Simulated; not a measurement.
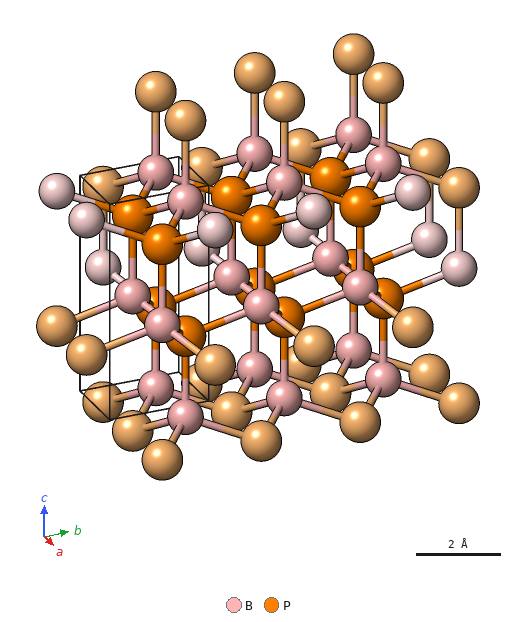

Fig. 1: The input geometry (ball-and-stick view of the cell of the calculation, repeated 2 × 3 × 1, seen slightly off an axis; neighbours outside the cell are drawn fainter). Near neighbours in the crystal (not all of them lie inside the picture): B has 4 P at 1.92 to 2.00 Å; P has 4 B at 1.92 to 2.00 Å.

**Single-point calculation of BP**

BP (P2₁, 4 atoms in the cell), computed with DFT PBEsol, scalar-relativistic, plane waves, PAW, no spin polarisation.

The structure derives from a Materials Project entry. It belongs to a series of runs on one base structure; here: strain +0.0525 x Voigt [0, 0, 0, 0, 0, 1], atoms carried along. Figures and captions count atoms from 1; the log counts them from 0 in places.

## The input
```yaml
crystal:
  lattice:
    - [3.1883156361, 0.0836932855, 0.0]
    - [-1.5216773068, 2.7193156934, 0.0]
    - [0.0, 0.0, 5.29007353]
  atoms:
    - { symbol: B, position: [0.6666666667, 0.3333333333, 0.50040734] }
    - { symbol: B, position: [0.3333333333, 0.6666666667, 0.00040734] }
    - { symbol: P, position: [0.6666666667, 0.3333333333, 0.87459266] }
    - { symbol: P, position: [0.3333333333, 0.6666666667, 0.37459266] }
basis:
  ecutwfc: 350.0
kpoints:
  mp_grid: { grid: [12, 12, 6] }
hamiltonian:
  xc: pbesol
scf:
  occupations: { method: gaussian, width: 0.05 }
output:
  forces: true
  stress: true
  eigenvalues: true
```

Machine: 1 thread of Arm Neoverse V2, 24 GiB of memory available, shared host.

Launch command:
```bash
dft run input.yaml --threads 1 --pin off --max-ram 2560MiB --backend cpu --events-out ev --progress --plain --runs-dir out
```

## What the program printed
```
Warning: basis.ecutwfc = 350 eV is below the records' recommended 420 eV, and the density's cutoff is lower with it unless basis.ecutrho_ratio is high enough to keep the records' density cutoff: compare with a run at a higher cutoff
Engine: dft, aarch64-unknown-linux-gnu
Pseudopotentials: kind: paw
Pseudopotential: B, paw, valence charge 3, recommended cutoff 420 eV (normal), B.paw
Pseudopotential: P, paw, valence charge 5, recommended cutoff 420 eV (normal), P.paw
Functional definition: PBEsol
  exchange = pbesol_x
  correlation = pbesol_c
Crystal: 4 atoms, lattice volume = 46.539 Å³
Basis set: ecut = 350 eV, 689 PW (Γ), exchange–correlation on 40×40×72 points (8 copies of the dense FFT grid, shifted against one another)
Bands: 12, of which v1, the nominal top of the filled ones, is band 8 counted from 1 (7 counted from 0)
Symmetry: 2 space group operations
Space group: P21 (ITA 4), of the structure as read, at distance tolerance 3.6e-5 Å
k-points: 296 of 864 (time reversal used)
Non-local potential: B, projectors of the file, l = 0: 2, l = 1: 2, l = 2: 1
Non-local potential: P, projectors of the file, l = 0: 2, l = 1: 2, l = 2: 2
PAW form: soft (Blöchl's): semilocal exchange-correlation on the pseudo side does not see the compensation charge
PAW frozen core: B, regenerated for the run's functional, and the local potential with it (the file was generated under x = pbe(κ = 0.804, μ = 0.2195149727645171), c = pbe(β = 0.06672455060314922))
PAW frozen core: P, regenerated for the run's functional, and the local potential with it (the file was generated under x = pbe(κ = 0.804, μ = 0.2195149727645171), c = pbe(β = 0.06672455060314922))
PAW one-centre angular grid: B, 110 points (default); XC on 64 Gauss nodes
PAW one-centre angular grid: P, 110 points (default); XC on 64 Gauss nodes
Initial density: superposition of atomic densities (neutral atoms: chi_scale 0, normalization atom), corrected by the library's trained network
Initial wavefunctions: pseudopotential atomic-orbital guess
Functional: x = pbesol(κ = 0.804, μ = 0.12345679012345678), c = pbesol(β = 0.046)
SCF iter   1: F=—  HF=-1787.025788 eV  |F-HF|=—  |Δ(HF+E_count)|=         —  Δρ=4.46e-3  dr2=1.03e-2  ethr=1.77e-3  ⟨swp⟩=6.1  Hψ=26038  notcnv=0
preconditioner: auto → none  [insulator: Δε(μ)=0.415 eV  Ē_g=10.658 eV  σ=0.050 eV  W_gap=1.00  n_scr=6 (ndim 8)  ℏωp=21.8 eV  f_vac=0.000  D(μ)=0.00/eV (n_scr^D=0)  ε∞_Penn≈5.2]
SCF iter   2: F=—  HF=-1787.023570 eV  |F-HF|=—  |Δ(HF+E_count)|=   2.22e-3  Δρ=1.59e-3  dr2=1.02e-3  ethr=6.47e-5  ⟨swp⟩=2.3  Hψ=8424  notcnv=0
SCF iter   3: F=—  HF=-1787.023402 eV  |F-HF|=—  |Δ(HF+E_count)|=   1.67e-4  Δρ=5.22e-4  dr2=9.03e-5  ethr=6.39e-6  ⟨swp⟩=2.9  Hψ=6086  notcnv=0
SCF iter   4: F=—  HF=-1787.023403 eV  |F-HF|=—  |Δ(HF+E_count)|=   3.50e-7  Δρ=1.35e-4  dr2=2.81e-6  ethr=5.65e-7  ⟨swp⟩=2.7  Hψ=5966  notcnv=0
SCF iter   5: F=—  HF=-1787.023406 eV  |F-HF|=—  |Δ(HF+E_count)|=   2.94e-6  Δρ=1.83e-5  dr2=1.74e-7  ethr=1.76e-8  ⟨swp⟩=2.9  Hψ=6330  notcnv=0
SCF iter   6: F=-1787.023406 eV  HF=-1787.023406 eV  |F-HF|=4.13e-9  |Δ(HF+E_count)|=   4.74e-8  Δρ=4.30e-6  dr2=7.42e-9  ethr=6.25e-10  ⟨swp⟩=5.5  Hψ=17753  notcnv=0
SCF 1 converged in 6 iterations: F = -1787.023406 eV  dr2 = 7.42e-9
  greatest PAW one-centre occupation: 0.774 electrons in one spin orbital (limit 2), on the P atom at site 3 (counted from 0), in its partial waves of l = 0
```

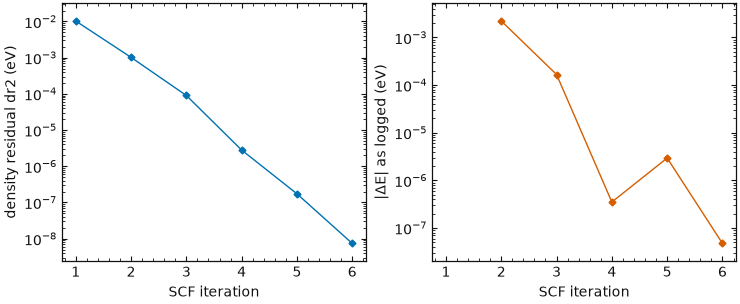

Fig. 2: Convergence of the self-consistent field: density residual dr2 and size of the energy change against the SCF iteration. The residual falls at every step.

```
SCF converged after 6 iterations
Free energy (F): -1787.023406 eV
Harris-Foulkes:  -1787.023406 eV  (|F-HF|=4.13e-9)
Internal energy: -1787.023406 eV  (E = F + TS)
E sigma→0 (E₀):  -1787.023406 eV
Fermi energy:    9.946014 eV
--- Per-component energies (eV) ---
  E_band       = 44.056506
  E_kinetic    = 243.291954
  E_local      = -136.255902  (includes V_loc(G=0)·N_el)
  E_nonlocal   = 90.399980
  E_hartree    = 34.115588
  E_xc         = -188.539459
  E_vxc        = -200.926260  (∫ρ·V_xc dr)
  E_paw        = -1259.233400  (= ΣΔE_a)
  E_vpaw       = -20.684334  (= ΣTr[D̂ρ^β])
  E_aug_tail   = 0.000006  (compensation charges beyond the density's cutoff)
  E_ewald      = -570.923786
  E_core_change = 0.121614  (= ΣΔE_core)
  E_smearing   = -0.000000  (= −TS)
  E_closure    = 0.000000  (closes the sum)
  Σ components = -1787.023406   (vs F -1787.023406, Δ=0.00e0)
--- Forces (eV/Å), atoms counted from 1 ---
  atom   1  B      0.34142198    -0.04488675     0.02870995
  atom   2  B     -0.34142198     0.04488675     0.02870995
  atom   3  P      0.34841488    -0.04720180    -0.02870446
  atom   4  P     -0.34841488     0.04720180    -0.02870446
  max |Σ_I F_I| component: 1.10e-5 eV/Å
--- Stress (GPa, compression-positive) ---
       -0.750474      -9.968250       0.000000
       -9.968249      -0.720368       0.000000
        0.000000       0.000000      -1.485983
  P = ⅓ Tr σ = -0.9856 GPa (-9.856 kbar)
--- Band table (eV; the first three rows and the last of 296) ---
  k-point 0: bands = ["-6.2620", "-3.0028", "0.1439", "7.2928", "7.6185", "9.1488", "9.4702", "9.7201", "11.7321", "12.4162", "12.7210", "13.2063"]
  k-point 1: bands = ["-6.1387", "-3.5006", "0.8675", "7.3848", "7.7052", "8.2052", "9.2260", "9.4913", "11.9243", "12.6035", "13.0792", "13.3320"]
  k-point 2: bands = ["-5.7721", "-4.3788", "2.4156", "6.2896", "7.6945", "8.0079", "8.6980", "8.9859", "12.3527", "13.0334", "13.1979", "13.6929"]
  k-point 295: bands = ["-1.9999", "-1.9999", "0.4948", "0.4948", "5.7460", "5.7460", "6.3203", "6.3203", "11.1817", "11.1817", "12.2821", "12.2821"]
```

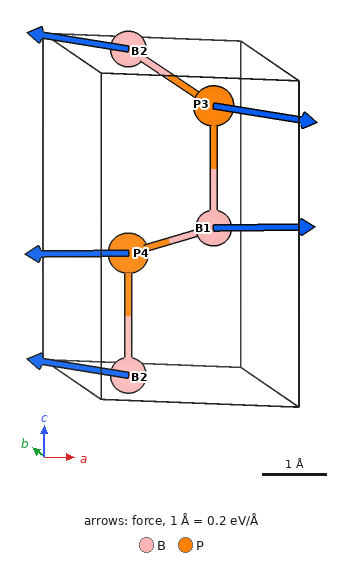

Fig. 3: Forces on the atoms as blue arrows (ball-and-stick view of the cell of the calculation, seen slightly off an axis; atoms are numbered from 1 in the order of the input). The largest act on P3, P4 (0.35 eV/Å); B1, B2 (0.35 eV/Å). The geometry is not a stationary point of this energy.

## Results in brief

- outcome: converged
- space group (tolerance 0.01 Å): P2₁ (4)
- electrons treated: 16
- free energy: −1787.0234 eV
- Fermi energy: 9.946 eV
- gap on the k-point mesh: 0.45 eV
- pressure: −0.99 GPa
- largest force (length of the vector): 0.353 eV/Å
- wall time: 15 s
- peak memory: 0.41 GiB

## Remarks

Warnings of the run: the cutoff is below the recommended one.
